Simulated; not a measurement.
**A failed many-body run on Cu2O (Cuprite)**

Aim: the G0W0 gap of Cu2O (Cuprite). The first input has a fault.

Calculated with an electronic-structure code; G0W0 on LDA, plane waves, PAW.

The database entry behind the starting cell differs from later determinations by our own check (0.1 to 0.3 % short, probably kX units), so it need not match the best structure at ambient conditions.

In doubt: one-shot GW on d or f shells is unsure, so the values of those runs are not to be relied on.

## (1) Set-up

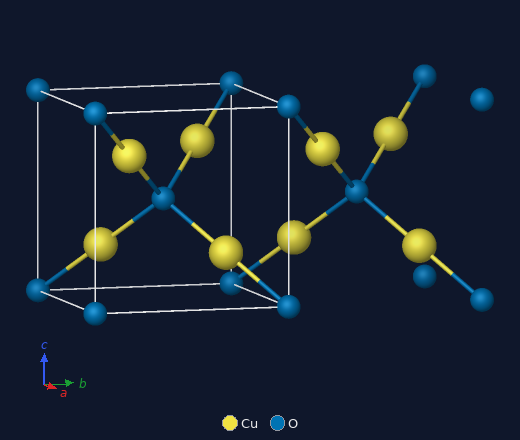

The cell as given, slightly off an axis (copper yellow, oxygen blue). 1×2×1 cells are drawn. Bonds to atoms that aren't drawn are left out. Some periodic images of atoms are drawn too.

The cell and positions come from the Crystallography Open Database and are kept as given unless a step says otherwise. The default PAW set here is soft_2. Its files were made with PBE.

## (2) First try

File input.yaml:

```yaml
crystal:
  lattice:
    - [4.26, 0.0, 0.0]
    - [0.0, 4.26, 0.0]
    - [0.0, 0.0, 4.26]
  atoms:
    - { symbol: Cu, position: [0.25, 0.25, 0.25] }
    - { symbol: Cu, position: [0.25, 0.75, 0.75] }
    - { symbol: Cu, position: [0.75, 0.75, 0.25] }
    - { symbol: Cu, position: [0.75, 0.25, 0.75] }
    - { symbol: O, position: [0.0, 0.0, 0.0] }
    - { symbol: O, position: [0.5, 0.5, 0.5] }
kpoints:
  mp_grid: { grid: [4, 4, 4] }
hamiltonian:
  xc: lda
scf:
  occupations: { method: fixed }
gw:
  n_empty_bands: 81
  ecut_chi: 3000
  qp_bands: [v2, c2]
  qp_kpoints: band_edges
  screening: { model: contour_deformation }
  ecutfock_ratio: 1
```

Run with:

```console
> dft run input.yaml --threads 3 --pin off --max-ram 92160MiB --backend cpu --events-out ev --progress --plain --runs-dir out
```

Numbers of over 12 decimals in the logs are rounded to 6 here.

The log of the run:

```text
Error: inconsistent input (gw.ecut_chi, gw.ecutfock_ratio, basis.ecutwfc): ecut_chi = 3000.000 eV exceeds the pair-density box cutoff, ecutfock_ratio times the 420.000 eV up to which the run holds plane waves, 420.000 eV; raise gw.ecutfock_ratio or lower gw.ecut_chi
```

Wall time 0.11 s (3 threads of AMD EPYC 7R13 (Zen 3), shared host); peak memory 0.088 GiB.

Q: What is the fault?

The program refused the input before any cycle.

The program's message: “Error: inconsistent input (gw.ecut_chi, gw.ecutfock_ratio, basis.ecutwfc): ecut_chi = 3000.000 eV exceeds the pair-density box cutoff, ecutfock_ratio times the 420.000 eV up to which the run holds pla …”

The fault: screening cutoff above the basis. The screening basis can't pass the cutoff that the input grants to pair densities.

## (3) A better input

Now the one-shot GW correction: screening in the RPA, then the self-energy of the levels asked for.

Changes to input.yaml since step 2:

```diff
@@ -19,4 +19,4 @@
 gw:
-  n_empty_bands: 81
-  ecut_chi: 3000
+  n_empty_bands: 322
+  ecut_chi: 150
   qp_bands: [v2, c2]
@@ -24,2 +24 @@
   screening: { model: contour_deformation }
-  ecutfock_ratio: 1
```

Run with:

```console
> dft run input.yaml --threads 3 --pin off --max-ram 92160MiB --backend cuda --events-out ev --progress --plain --runs-dir out --devices 1 --max-vram 13GiB
```

The log of the run:

```text
GPUs: using 1 of 1 available (devices: 1).
[...]
device memory: the entry about to start is reckoned to put 1.6 GiB on a device that reports 24.5 GiB free (of which the cap on the GPU budget leaves the run 13.0 GiB)
GPU FFT provider: cuFFT
GPU libraries: cuBLAS 13.8.2, cuFFT 12.4.0, cuSOLVER 12.3.4
Crystal: 6 atoms, lattice volume = 77.309 Å³
Basis set: ecut = 420 eV, 1503 PW (Γ)
Bands: 53, of which v1, the nominal top of the filled ones, is band 44 counted from 1 (43 counted from 0)
Symmetry: 48 space group operations
[...]
k-points: 10 of 64
[...]
GPU buffer pool allocated for 27000 grid points (all kernels)
GPU transforms: local potential and band sums: pruned to the plane-wave sphere, on 30×30×30
[...]
SCF iter   1: F=—  HF=-27330.521978 eV  |F-HF|=—  |Δ(HF+E_count)|=         —  Δρ=2.32e-2  dr2=2.48e-1  ethr=1.77e-3  ⟨swp⟩=4.8  Hψ=1717  notcnv=0  defer=61
[...]
0    43     10.5412   -41.0392     6.2942   -34.7248  0.6595    10.5211    10.5211  root
     0    44     10.5412   -41.0392     6.2942   -34.7248  0.6595    10.5211    10.5211  root
     0    45     11.0787   -31.0390    -1.5611   -33.4256  0.6769    11.9249    11.9043  root
     0    46     11.7399    -6.9296    -3.6277   -10.8428  0.7701    12.0275    12.0253  root
     1    43     10.3877   -40.7790     6.2806   -34.4873  0.6564    10.3766    10.3766  root
     1    44     10.3877   -40.7790     6.2806   -34.4873  0.6564    10.3766    10.3766  root
     1    45     11.6062   -28.2349    -2.0885   -31.1167  0.6843    12.4215    12.3994  root
     1    46     12.6618   -10.1361    -3.3304   -13.7890  0.7558    12.9875    12.9843  root
[...]
9    43      9.9741   -41.5416     7.1227   -34.3285  0.6464     9.8832     9.8836  root
     9    44      9.9741   -41.5416     7.1227   -34.3285  0.6464     9.8832     9.8836  root
     9    45     12.9559    -9.2536    -3.8804   -13.5911  0.7473    13.4210    13.4131  root
     9    46     12.9559    -9.2536    -3.8804   -13.5911  0.7473    13.4210    13.4131  root
[key lines of the parts left out:]
SCF converged after 8 iterations
Free energy (F): -27330.460432 eV
Fermi energy:    10.541235 eV
```

Elapsed: 22 s, on 1 × NVIDIA H100 80GB HBM3 (shared by 6 runs) with 3 threads; peak memory 1.4 GiB.

This step gave:

| Item | Value |
| --- | --- |
| bands summed | 366 |
| RPA ε∞ on this mesh (eigenvalues) | 11.37, 11.37, 11.37 |
| plane waves in the screening matrix | 341 |
| q-points in the mesh | 64 |
| G0W0 gap on the mesh | 1.383 eV |
| k of the valence top | 0, 0, 0 |
| k of the conduction bottom | 0, 0, 0 |
| starting gap on the mesh | 0.5375 eV |
| Z at the valence top | 0.6595 |
| Z at the conduction bottom | 0.6769 |
| least direct G0W0 gap on the computed points | 1.383 eV |

The gap on the mesh goes from 0.54 eV to 1.38 eV, a correction of +0.85 eV. Between the two edge states, bare exchange in place of the xc potential would open the gap by 8.70 eV, and correlation takes back 7.86 eV.

## (4) Outcome

* first try: refused after 0.11 s
* better run: G0W0 gap on the mesh 1.38 eV (4×4×4 mesh, 322 empty bands, screening to 150 eV)

**Reading.** The second run differs in: empty bands, screening cutoff (eV) and ecutfock ratio. Bands and cutoff are finite, so the gap is not at the basis limit. The miss can reach some tenths of an eV and take either sign; the mesh is an error of its own. The 4×4×4 mesh is coarse for this cell (its supercell is 17 Å along the shortest edge). The RPA ε∞ on it, from the LDA start, is 11.37; such meshes misread the long-range screening, most where the gap is narrow. A d shell, filled or nearly so, lies near the gap. One-shot GW converges very slowly in bands there, not always from below, and on a semilocal start the gap tends to come out low; starts rich in exact exchange can overshoot instead.

[Paths, hosts, dates, memory and timing lines, banners, echoed tables and standing remarks are left out of the program output.]

[Logs are printed without paths, hosts, clocks, repeated set-up lines and the standing remarks that a program may print on its own settings, such as how far it seeks lower states.]

[Runs of the session that timed out or met a known fault of the program may be left out.]

[Cells called generated may have been cut or substituted from an entry of the Crystallography Open Database or the Materials Project.]

[Hosts, paths, dates, database ids (printed as entryN), source tags and the programs' standing remarks are cut or masked in the printed files.]
